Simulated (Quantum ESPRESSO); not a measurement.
# Angle-resolved view of the (100) face of wurtzite CdS (12-atom slab), part 3 of 5

Wanted: the bands by layer, the work function or ionisation potential, and valence spectra of the (100) face of wurtzite CdS (12-atom slab). Spin–orbit coupling is left out of the bands unless a step names it.

Quantum ESPRESSO 7.5; DFT, PBEsol, plane waves, ultrasoft GBRV pseudopotentials, scalar-relativistic.

So far, gap on the k-mesh (eV): step 3 (self-consistent run) 1.39.

**5. Projected DOS and spectra**

projwfc.x splits the states by atom and shell, which the spectra need, since each shell has its own cross section.

projwfc.in

```
&projwfc
  prefix = 'pes'
  outdir = './tmp'
  filpdos = 'pes'
  ngauss = 0
  degauss = 0.00882
  DeltaE = 0.05
  Emin = -29.41
  Emax = 12.59
/
```

The run is started by

```bash
> OMP_NUM_THREADS=1 mpirun -n 4 projwfc.x -in projwfc.in > projwfc.out
```

Output:

```text
[banner, memory and clock lines left out]
Program PROJWFC v.7.5 starts

          URL

     ./tmp/pes.save/

     IMPORTANT: XC functional enforced from input :
     Exchange-correlation= PBESOL
                           (   1   4  10   8   0   0   0)
     Any further DFT definition will be discarded
     Please, verify this is what you really want

     Check: negative core charge=   -0.000001

     negative rho (up, down):  1.239E-01 0.000E+00

     Gaussian broadening (read from input): ngauss,degauss=   0    0.008820

     Calling projwave ....
     one sub-group per band group will be used

     linear algebra parallelized on   4 procs

  Problem Sizes
  natomwfc =           78
  nx       =           39
  nbnd     =           72
  nkstot   =           12
  npwx     =         4337
  nkb      =          216

     Atomic states used for projection
     (read from pseudopotential files):

     state #   1: atom   1 (Cd ), wfc  1 (l=2 m= 1)
     state #   2: atom   1 (Cd ), wfc  1 (l=2 m= 2)
     state #   3: atom   1 (Cd ), wfc  1 (l=2 m= 3)
     state #   4: atom   1 (Cd ), wfc  1 (l=2 m= 4)
     state #   5: atom   1 (Cd ), wfc  1 (l=2 m= 5)
     state #   6: atom   1 (Cd ), wfc  2 (l=0 m= 1)
     state #   7: atom   1 (Cd ), wfc  3 (l=1 m= 1)
     state #   8: atom   1 (Cd ), wfc  3 (l=1 m= 2)
     state #   9: atom   1 (Cd ), wfc  3 (l=1 m= 3)
     state #  10: atom   2 (S  ), wfc  1 (l=0 m= 1)
     state #  11: atom   2 (S  ), wfc  2 (l=1 m= 1)
     state #  12: atom   2 (S  ), wfc  2 (l=1 m= 2)
     state #  13: atom   2 (S  ), wfc  2 (l=1 m= 3)
     state #  14: atom   3 (Cd ), wfc  1 (l=2 m= 1)
     state #  15: atom   3 (Cd ), wfc  1 (l=2 m= 2)
     state #  16: atom   3 (Cd ), wfc  1 (l=2 m= 3)
     state #  17: atom   3 (Cd ), wfc  1 (l=2 m= 4)
     state #  18: atom   3 (Cd ), wfc  1 (l=2 m= 5)
     state #  19: atom   3 (Cd ), wfc  2 (l=0 m= 1)
     state #  20: atom   3 (Cd ), wfc  3 (l=1 m= 1)
[...]
state #  23: atom   4 (S  ), wfc  1 (l=0 m= 1)
     state #  24: atom   4 (S  ), wfc  2 (l=1 m= 1)
     state #  25: atom   4 (S  ), wfc  2 (l=1 m= 2)
     state #  26: atom   4 (S  ), wfc  2 (l=1 m= 3)
[...]
state #  36: atom   6 (S  ), wfc  1 (l=0 m= 1)
     state #  37: atom   6 (S  ), wfc  2 (l=1 m= 1)
     state #  38: atom   6 (S  ), wfc  2 (l=1 m= 2)
     state #  39: atom   6 (S  ), wfc  2 (l=1 m= 3)
[...]
state #  49: atom   8 (S  ), wfc  1 (l=0 m= 1)
     state #  50: atom   8 (S  ), wfc  2 (l=1 m= 1)
     state #  51: atom   8 (S  ), wfc  2 (l=1 m= 2)
     state #  52: atom   8 (S  ), wfc  2 (l=1 m= 3)
[...]
state #  62: atom  10 (S  ), wfc  1 (l=0 m= 1)
     state #  63: atom  10 (S  ), wfc  2 (l=1 m= 1)
     state #  64: atom  10 (S  ), wfc  2 (l=1 m= 2)
     state #  65: atom  10 (S  ), wfc  2 (l=1 m= 3)
[...]
state #  67: atom  11 (Cd ), wfc  1 (l=2 m= 2)
     state #  68: atom  11 (Cd ), wfc  1 (l=2 m= 3)
     state #  69: atom  11 (Cd ), wfc  1 (l=2 m= 4)
     state #  70: atom  11 (Cd ), wfc  1 (l=2 m= 5)
     state #  71: atom  11 (Cd ), wfc  2 (l=0 m= 1)
     state #  72: atom  11 (Cd ), wfc  3 (l=1 m= 1)
     state #  73: atom  11 (Cd ), wfc  3 (l=1 m= 2)
     state #  74: atom  11 (Cd ), wfc  3 (l=1 m= 3)
     state #  75: atom  12 (S  ), wfc  1 (l=0 m= 1)
     state #  76: atom  12 (S  ), wfc  2 (l=1 m= 1)
     state #  77: atom  12 (S  ), wfc  2 (l=1 m= 2)
     state #  78: atom  12 (S  ), wfc  2 (l=1 m= 3)

 k =   0.0000000000  0.0000000000  0.0000000000
==== e(   1) =   -12.61352 eV ====
     psi = 0.249*[#  23]+0.249*[#  62]+0.093*[#  36]+0.093*[#  49]+0.043*[#  32]
          +0.043*[#  45]+0.037*[#   6]+0.037*[#  71]+0.025*[#  19]+0.025*[#  58]
          +0.019*[#  10]+0.019*[#  75]+0.007*[#   7]+0.007*[#  72]+0.006*[#   1]
          +0.006*[#  66]+0.005*[#   9]+0.005*[#  74]+0.003*[#  20]+0.003*[#  59]
          +0.003*[#   4]+0.002*[#   3]+0.003*[#  22]+0.003*[#  61]+0.003*[#  69]
          +0.002*[#  68]+0.002*[#  33]+0.002*[#  46]+0.001*[#  17]+0.001*[#  56]

    |psi|^2 = 0.999
==== e(   2) =   -12.51767 eV ====
     psi = 0.337*[#  23]+0.337*[#  62]+0.043*[#   6]+0.043*[#  71]+0.028*[#  33]
          +0.028*[#  46]+0.021*[#  10]+0.021*[#  75]+0.015*[#  19]+0.015*[#  58]
          +0.009*[#   1]+0.009*[#  66]+0.008*[#   9]+0.008*[#  74]+0.005*[#  22]
          +0.005*[#  32]+0.005*[#  45]+0.005*[#  61]+0.005*[#  27]+0.005*[#  40]
          +0.004*[#   4]+0.004*[#  69]+0.004*[#   3]+0.004*[#   7]+0.004*[#  68]
          +0.004*[#  72]+0.002*[#  29]+0.002*[#  42]+0.002*[#  14]+0.002*[#  17]
          +0.002*[#  53]+0.002*[#  56]+0.002*[#  35]+0.002*[#  48]+0.001*[#  20]
          +0.001*[#  59]
    |psi|^2 = 0.999
==== e(   3) =   -12.24037 eV ====
     psi = 0.265*[#  36]+0.265*[#  49]+0.092*[#  23]+0.092*[#  62]+0.035*[#  33]
          +0.035*[#  46]+0.032*[#  32]+0.032*[#  45]+0.019*[#  20]+0.019*[#  59]
          +0.013*[#  27]+0.013*[#  40]+0.007*[#   6]+0.007*[#  71]+0.007*[#  14]
          +0.007*[#  53]+0.006*[#  22]+0.006*[#  61]+0.005*[#  29]+0.005*[#  42]
          +0.004*[#   9]+0.004*[#  74]+0.003*[#   1]+0.003*[#  35]+0.003*[#  48]
          +0.003*[#  66]+0.002*[#   4]+0.002*[#  69]+0.001*[#  10]+0.001*[#  16]
          +0.001*[#  55]+0.001*[#  75]+0.001*[#   3]+0.001*[#  68]
    |psi|^2 = 0.999
==== e(   4) =   -12.05049 eV ====
     psi = 0.347*[#  36]+0.347*[#  49]+0.043*[#  35]+0.043*[#  48]+0.034*[#  30]
[...]
+0.002*[#  42]+0.001*[#   4]+0.001*[#  69]
    |psi|^2 = 0.999
==== e(   5) =   -11.75086 eV ====
     psi = 0.337*[#  10]+0.337*[#  75]+0.030*[#   9]+0.030*[#  74]+0.025*[#  19]
[...]
+0.002*[#  55]+0.001*[#   1]+0.001*[#  66]
    |psi|^2 = 0.999
==== e(   6) =   -11.73888 eV ====
     psi = 0.321*[#  10]+0.321*[#  75]+0.028*[#   9]+0.028*[#  74]+0.026*[#  20]
[...]
+0.001*[#  66]
    |psi|^2 = 0.999
==== e(   7) =    -8.16571 eV ====
     psi = 0.301*[#   5]+0.301*[#  70]+0.099*[#   2]+0.099*[#  67]+0.033*[#  25]
[...]
+0.001*[#  51]
    |psi|^2 = 0.998
==== e(   8) =    -8.16048 eV ====
     psi = 0.314*[#   5]+0.314*[#  70]+0.098*[#   2]+0.098*[#  67]+0.033*[#  25]
[...]
+0.007*[#  15]+0.007*[#  54]+0.006*[#  12]+0.006*[#  77]
    |psi|^2 = 0.998
==== e(   9) =    -7.98246 eV ====
     psi = 0.275*[#   4]+0.275*[#  69]+0.071*[#  17]+0.071*[#  56]+0.047*[#   3]
[...]
|psi|^2 = 0.999
==== e(  10) =    -7.97639 eV ====
     psi = 0.270*[#   4]+0.270*[#  69]+0.062*[#  17]+0.062*[#  56]+0.049*[#   3]
[...]
|psi|^2 = 0.998
[...]
+0.001*[#  62]
    |psi|^2 = 0.998
[...]
+0.002*[#  58]+0.003*[#  62]+0.002*[#  27]+0.002*[#  40]
[...]
+0.002*[#  77]
[...]
+0.001*[#  78]
[...]
+0.001*[#  47]
[...]
+0.001*[#  13]+0.001*[#  78]
[...]
+0.009*[#  16]+0.009*[#  55]+0.004*[#   4]+0.004*[#  69]
[...]
+0.001*[#  26]+0.001*[#  33]+0.001*[#  46]+0.001*[#  65]
[...]
+0.012*[#  12]+0.012*[#  77]+0.005*[#   2]+0.005*[#  67]
[...]
+0.006*[#  28]+0.006*[#  41]+0.001*[#  25]+0.001*[#  64]
[...]
+0.002*[#  26]+0.002*[#  65]+0.001*[#  36]+0.001*[#  49]
[...]
+0.010*[#   5]+0.010*[#  12]+0.010*[#  70]+0.010*[#  77]
[...]
+0.006*[#   2]+0.006*[#  67]
[...]
+0.001*[#  75]+0.001*[#  35]+0.001*[#  48]
[...]
+0.001*[#   9]+0.001*[#  74]
[...]
+0.001*[#  62]+0.001*[#  72]
[...]
+0.001*[#  46]
[...]
+0.001*[#   4]+0.001*[#  30]+0.001*[#  43]+0.001*[#  69]
[...]
+0.001*[#  35]+0.001*[#  48]+0.001*[#   1]+0.001*[#  66]
[...]
+0.001*[#  49]+0.001*[#  72]+0.001*[#  27]+0.001*[#  40]
[...]
+0.001*[#  42]+0.001*[#  52]
[...]
+0.001*[#  15]+0.001*[#  54]
[...]
+0.003*[#  47]+0.002*[#  28]+0.002*[#  41]
[...]
+0.003*[#  68]+0.001*[#   9]+0.001*[#  74]
[...]
+0.001*[#  15]+0.001*[#  54]+0.001*[#  67]+0.001*[#  73]
[...]
+0.001*[#  45]+0.001*[#  35]+0.001*[#  48]
[...]
+0.001*[#  45]
[...]
+0.003*[#  67]+0.002*[#  34]+0.002*[#  47]
[...]
+0.003*[#   8]+0.003*[#  73]+0.002*[#   2]+0.002*[#  67]
[...]
+0.002*[#  66]+0.001*[#  17]+0.001*[#  56]
[...]
+0.002*[#   1]+0.002*[#  66]
[...]
+0.001*[#  17]+0.001*[#  56]+0.001*[#   4]+0.001*[#  69]
[...]
+0.001*[#  58]
[...]
+0.002*[#  75]+0.001*[#  36]+0.001*[#  49]
[...]
+0.004*[#  65]+0.001*[#  36]+0.001*[#  49]
[...]
+0.001*[#  50]+0.001*[#  22]+0.001*[#  61]
[...]
+0.003*[#  13]+0.003*[#  78]
[...]
+0.001*[#  60]+0.001*[#  77]
[...]
+0.004*[#  75]
[...]
+0.002*[#  61]+0.001*[#  10]+0.001*[#  75]
[...]
k =   0.0000000000  0.1540003437  0.0000000000
[...]
+0.001*[#  26]+0.001*[#  59]+0.001*[#  65]
[...]
+0.001*[#  40]
[...]
+0.001*[#  14]+0.001*[#  53]
[...]
+0.001*[#  48]
[...]
+0.001*[#  22]+0.001*[#  61]
[...]
+0.001*[#  10]+0.001*[#  75]
[...]
+0.002*[#  55]+0.001*[#  39]+0.001*[#  52]
[...]
+0.002*[#  45]+0.002*[#  58]
[...]
+0.001*[#  20]+0.001*[#  59]+0.001*[#  78]
[...]
+0.001*[#  36]+0.001*[#  49]
[...]
+0.001*[#  71]+0.001*[#  72]
[...]
+0.001*[#  39]+0.002*[#  45]+0.001*[#  52]
[...]
k =   0.0000000000 -0.3080006875  0.0000000000
[...]
+0.001*[#  22]+0.001*[#  61]+0.001*[#  76]+0.001*[#  78]
[...]
+0.001*[#  22]+0.001*[#  61]+0.001*[#  76]+0.001*[#  78]
[...]
+0.006*[#   5]+0.006*[#  70]+0.002*[#  12]+0.002*[#  77]
[...]
+0.006*[#   5]+0.006*[#  70]+0.002*[#  12]+0.002*[#  77]
[...]
+0.001*[#  26]
[...]
+0.001*[#  48]+0.001*[#  32]+0.001*[#  45]
[...]
+0.001*[#  48]+0.001*[#  32]+0.001*[#  45]
[...]
+0.020*[#  46]
[... cut ...]
6]+0.001*[#  13]+0.001*[#  78]
[...]
+0.001*[#  42]+0.001*[#  71]
[...]
+0.001*[#  42]+0.001*[#  71]
[...]
+0.001*[#  55]+0.001*[#  58]
[...]
+0.001*[#  55]+0.001*[#  58]
[...]
+0.002*[#  51]
[...]
+0.002*[#  51]
[...]
+0.002*[#  62]+0.001*[#  78]
[...]
+0.002*[#  62]+0.001*[#  78]
[...]
+0.004*[#  15]+0.004*[#  54]+0.001*[#  37]+0.001*[#  50]
[...]
+0.004*[#  15]+0.004*[#  54]+0.001*[#  37]+0.001*[#  50]
[...]
+0.001*[#  66]+0.001*[#  22]+0.001*[#  61]
[...]
+0.001*[#  66]+0.001*[#  22]+0.001*[#  61]
[...]
+0.001*[#   4]+0.001*[#  69]
[...]
+0.001*[#   4]+0.001*[#  69]
[...]
+0.001*[#  25]+0.001*[#  34]+0.001*[#  47]+0.001*[#  64]
[...]
+0.001*[#  25]+0.001*[#  34]+0.001*[#  47]+0.001*[#  64]
[...]
+0.002*[#  47]+0.001*[#   6]+0.001*[#  71]
[...]
+0.002*[#  47]+0.001*[#   6]+0.001*[#  71]
[...]
|psi|^2 = 0.998
==== e(  30) =    -7.29088 eV ====
     psi = 0.163*[#  16]+0.163*[#  55]+0.125*[#  18]+0.125*[#  57]+0.054*[#  14]
[...]
|psi|^2 = 0.998
==== e(  31) =    -7.16658 eV ====
     psi = 0.211*[#  17]+0.211*[#  56]+0.071*[#  14]+0.071*[#  53]+0.056*[#  16]
[...]
+0.001*[#  51]
    |psi|^2 = 0.998
==== e(  32) =    -7.16658 eV ====
     psi = 0.211*[#  17]+0.211*[#  56]+0.071*[#  14]+0.071*[#  53]+0.056*[#  16]
[...]
+0.001*[#  51]
    |psi|^2 = 0.998
==== e(  33) =    -6.99197 eV ====
     psi = 0.122*[#  14]+0.122*[#  53]+0.050*[#  28]+0.050*[#  41]+0.047*[#  15]
[...]
+0.001*[#  61]
    |psi|^2 = 0.999
==== e(  34) =    -6.99197 eV ====
     psi = 0.122*[#  14]+0.122*[#  53]+0.050*[#  28]+0.050*[#  41]+0.047*[#  15]
[...]
+0.001*[#  61]
    |psi|^2 = 0.999
==== e(  35) =    -6.88656 eV ====
     psi = 0.261*[#  15]+0.261*[#  54]+0.056*[#  18]+0.056*[#  57]+0.030*[#   4]
[...]
+0.002*[#  76]+0.002*[#   6]+0.002*[#  71]
    |psi|^2 = 0.999
==== e(  36) =    -6.88656 eV ====
     psi = 0.261*[#  15]+0.261*[#  54]+0.056*[#  18]+0.056*[#  57]+0.030*[#   4]
[...]
+0.019*[#  28]+0.019*[#  41]+0.013*[#   3]+0.013*[#  68]+0.012*[#  31]
          +0.012*[#  44]+0.011*[#  21]+0.011*[#  60]+0.010*[#  27]+0.010*[#  40]
          +0.008*[#  30]+0.008*[#  43]+0.005*[#  36]+0.005*[#  49]+0.004*[#   5]
          +0.004*[#  70]+0.004*[#   1]+0.004*[#  16]+0.004*[#  55]+0.004*[#  66]
          +0.002*[#   9]+0.002*[#  74]+0.002*[#  17]+0.002*[#  56]+0.002*[#  11]
          +0.002*[#  76]+0.002*[#   6]+0.002*[#  71]
    |psi|^2 = 0.999
==== e(  37) =    -4.40943 eV ====
     psi = 0.077*[#  38]+0.077*[#  51]+0.064*[#  25]+0.064*[#  64]+0.061*[#  32]
          +0.061*[#  45]+0.047*[#  19]+0.047*[#  58]+0.040*[#  12]+0.040*[#  77]
          +0.035*[#   6]+0.035*[#  71]+0.028*[#  26]+0.028*[#  65]+0.025*[#  39]
          +0.025*[#  52]+0.024*[#  37]+0.024*[#  50]+0.022*[#  34]+0.022*[#  47]
          +0.018*[#  24
```

Elapsed: 2.8 s, on 4 MPI ranks of Arm Neoverse V1, shared host; 11 s of CPU time.

Numbers from this step:

| Property | Result |
| --- | --- |
| zero of energy | valence-band maximum |
| gap from the DOS mesh | 1.391 eV |
| share of occupied states in no projected shell | 0.0019 of the occupied states in the window |

The DOS has structure finer than the step of the table below, so its rows give means over 1 eV, whole bins alone (the curve runs from -12.8 to 6.21 eV). Peaks (eV: height): total -11.6: 15, -7.7: 78.7, -4.0: 13.4, -1.3: 17; Cd 4d -7.7: 74.6; S 3p -4.0: 7.57, -2.2: 7.76, -1.3: 13.1, -0.9: 12.3; S 3s -12.3: 8.84, -11.9: 9.87, -11.6: 10.5; Cd 5p 3.1: 2.69, 3.6: 3.23, 4.4: 4.04, 5.6: 5.03.

Table of DOS by E, zero at the valence-band maximum; means over each step; values in states/eV/cell:

```
E (eV)   total    Cd 4d     S 3p     S 3s    Cd 5p   Cd 5s
   -12    10.5    0.847   0.0352     7.45     1.60   0.550
   -11    1.38    0.145  0.00958    0.966    0.206  0.0475
   -10       0        0        0        0        0       0
    -9       0        0        0        0        0       0
    -8    26.8     25.4     1.15   0.0944    0.104  0.0796
    -7    33.1     31.5    0.637    0.494    0.335   0.149
    -6  0.0391   0.0348   3.5e-4  0.00271  0.00113  1.3e-4
    -5  0.0625   8.4e-4   0.0351   5.6e-4  0.00937  0.0164
    -4    7.18    0.345     4.06    0.146    0.585    2.03
    -3    4.55    0.267     2.65    0.188    0.567   0.869
    -2    9.02    0.416     6.27    0.126     1.74   0.457
    -1    13.1    0.681     10.4   0.0977     1.60   0.193
     0    2.11    0.136     1.82  0.00647    0.139  0.0106
     1  0.0711   6.2e-4   0.0148   0.0121  0.00177  0.0402
     2   0.627  0.00550    0.155   0.0947   0.0839   0.272
     3    4.39   0.0301    0.837    0.517     1.43    1.39
     4    8.81   0.0547     1.77    0.506     3.08    2.79
     5    5.22   0.0283     1.03    0.179     2.16    1.08
```

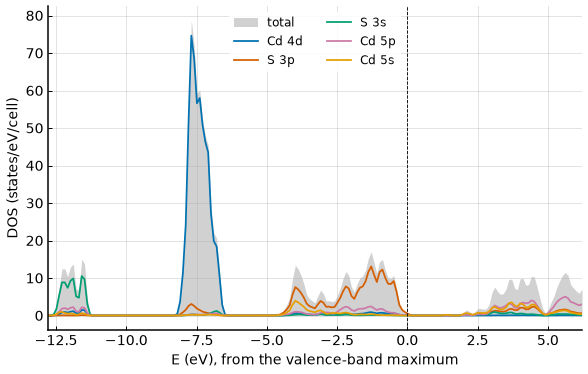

DOS, plotted against E.

This run's widths, added to any smearing of the DOS itself: Gaussian 0.15 eV, Lorentzian 0.05 eV plus 0.03 an eV of depth. Table of intensity by binding energy, zero at the valence-band maximum; values in % of the maximum within 13 eV:

```
binding energy (eV)  21.2 eV  60 eV  1486.7 eV  5950 eV  9251.7 eV
                  0     6.05  0.422      0.424    0.441      0.511
                  2     40.2   2.11       2.53     4.08       6.19
                  4     36.2   2.48       3.60     9.93       18.7
                  6     3.28   3.10       3.13     3.27       3.43
                  8     38.3   38.0       36.4     36.4       36.5
                 10    0.851  0.903       1.02     1.44       1.86
                 12        -   3.38       8.21     24.2       39.6
```

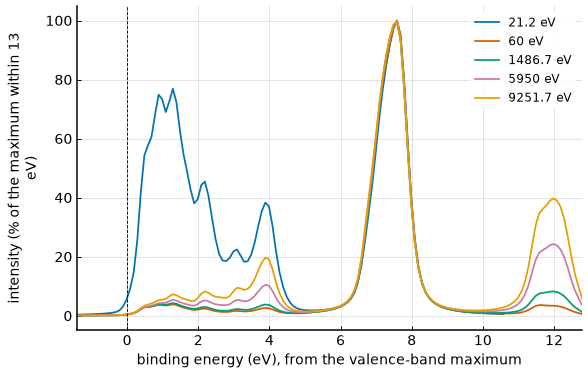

Intensity, plotted against binding energy.

Maxima picked by a test of local sharpness, so broad peaks and shoulders can be missing; peaks within 0.45 eV of a curve's cut are left out. Valence peaks, by row:

```
photon energy (eV)  binding energy (eV)  height (% of the maximum within 13 eV)  main shell  its share (%)
              21.2                7.561                                     100       Cd 4d          88.43
              21.2                3.911                                   38.63        S 3p          94.62
              21.2                3.061                                   22.66        S 3p          93.44
              21.2                2.161                                   45.93        S 3p          93.85
              21.2                1.311                                   76.97        S 3p          95.44
              21.2               0.9111                                   75.71        S 3p          96.26
                60                7.611                                     100       Cd 4d          99.58
              1487                11.96                                   8.258        S 3s          75.89
              1487                7.561                                     100       Cd 4d          99.34
              1487                1.311                                   4.304        S 3p          48.74
              5950                11.96                                   24.32        S 3s          86.27
              5950                7.561                                     100       Cd 4d          98.41
              5950                3.911                                   10.58       Cd 5s          69.42
              5950                3.111                                   5.418       Cd 5s          54.57
              5950                2.211                                   5.233       Cd 5s          33.49
              5950                1.311                                   5.441       Cd 4d          30.89
              9252                11.96                                   39.74        S 3s          87.63
              9252                7.561                                     100       Cd 4d           97.3
              9252                3.911                                   19.89       Cd 5s          80.28
              9252                3.111                                   9.594       Cd 5s          67.02
              9252                2.211                                   8.242       Cd 5s          46.24
              9252                1.311                                   7.332       Cd 5s          27.08
```

The intensity has structure finer than the step of the table below, so its rows give means over 1 eV, whole bins alone (the curve runs from -12.8 to 1.41 eV). Peaks (eV: height): S K-beta -1.2: 99.8; S K-beta, E along x -1.4: 88.5; S K-beta, E along y -1.3: 108; S K-beta, E along z -0.8: 120; S L2,3 -12.0: 99.8.

Shapes are the site's partial DOS without matrix elements, which overweights lines from ligand s bands. The intensity by emission energy less the core level's binding energy, zero at the valence-band maximum; means over each step; values in % of the unpolarised maximum:

```
emission energy less the core level's binding energy (eV)  S K-beta  S K-beta, E along x  S K-beta, E along y  S K-beta, E along z  S L2,3
                                                      -12     0.704                0.614                0.734                0.763    86.6
                                                      -11     0.802                0.765                0.806                0.836    26.3
                                                      -10      1.07                 1.15                 1.11                0.949    3.06
                                                       -9      2.36                 2.76                 2.44                 1.87    1.31
                                                       -8      9.69                 11.0                 10.6                 7.49    2.25
                                                       -7      8.80                 9.32                 9.19                 7.90    7.04
                                                       -6      4.35                 4.64                 4.52                 3.89    1.30
                                                       -5      9.53                 10.6                 10.6                 7.40   0.441
                                                       -4      36.5                 42.1                 38.9                 28.6    2.44
                                                       -3      41.4                 43.0                 42.7                 38.6    3.15
                                                       -2      69.8                 70.7                 68.9                 69.9    2.24
                                                       -1      92.6                 78.1                 91.0                  108    1.64
                                                        0      33.2                 29.9                 25.7                 44.1   0.257
```

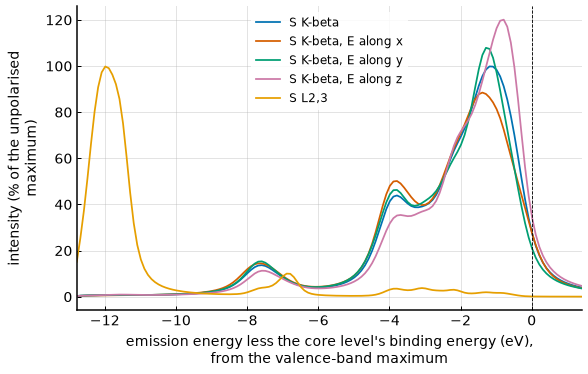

Intensity against emission energy less the core level's binding energy.

(Part 3 of 5 ends here.)

[Logs are printed without paths, hosts, clocks, repeated set-up lines and the standing remarks that a program may print on its own settings, such as how far it seeks lower states.]

[Hosts, paths, dates, database ids (printed as entryN), source tags and the programs' standing remarks are cut or masked in the printed files.]

[Maps of the electrostatic potential energy from the unnamed code leave out the sawtooth potential of an applied field or a dipole correction, so their vacuum need not be flat; work functions include it.]
